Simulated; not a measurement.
# Electron bands of NaNO₃

NaNO₃, trigonal, space group R32 (No. 155), a = 5.007 Å and c = 8.581 Å. The bands below were taken from an LDA calculation by the program (a plane-wave cutoff of 1440 eV and 6 × 6 × 6 k-points). Dots are the computed points. Zero is the top of the valence band.

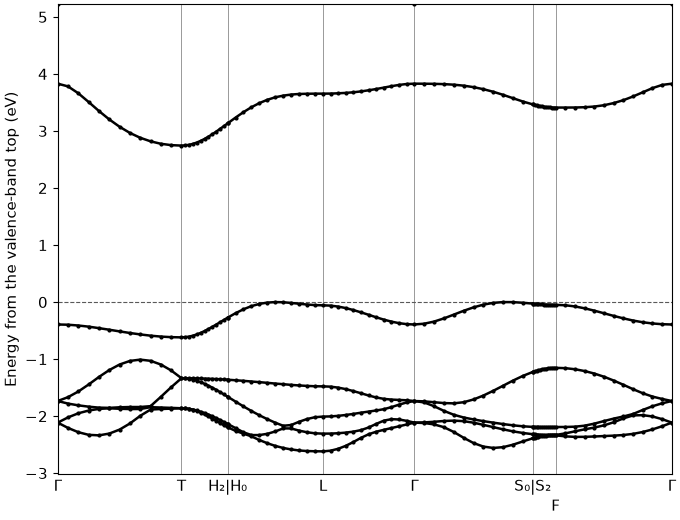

## Questions

1. Where on the path is the highest filled state?
2. Where does the lowest empty state lie?
3. Is the gap on this path direct, and how large is it?

## Answers

1. Between H₀ and L (about 50 % of the way from H₀).
2. At T.
3. Indirect, 2.74 eV; the smallest vertical gap is 3.36 eV.

LDA as a rule gives too small a gap, so the measured one is probably larger. The structure is taken as given: this run doesn't tell whether it is the form that the compound takes at room conditions.

Run time: 94 s on 2 threads of Arm Neoverse V2, shared host (SCF, bands and DOS, LDA, NaNO3, 5 atoms, k-mesh 6×6×6, cutoff 1440 eV, dense mesh 12×12×12).
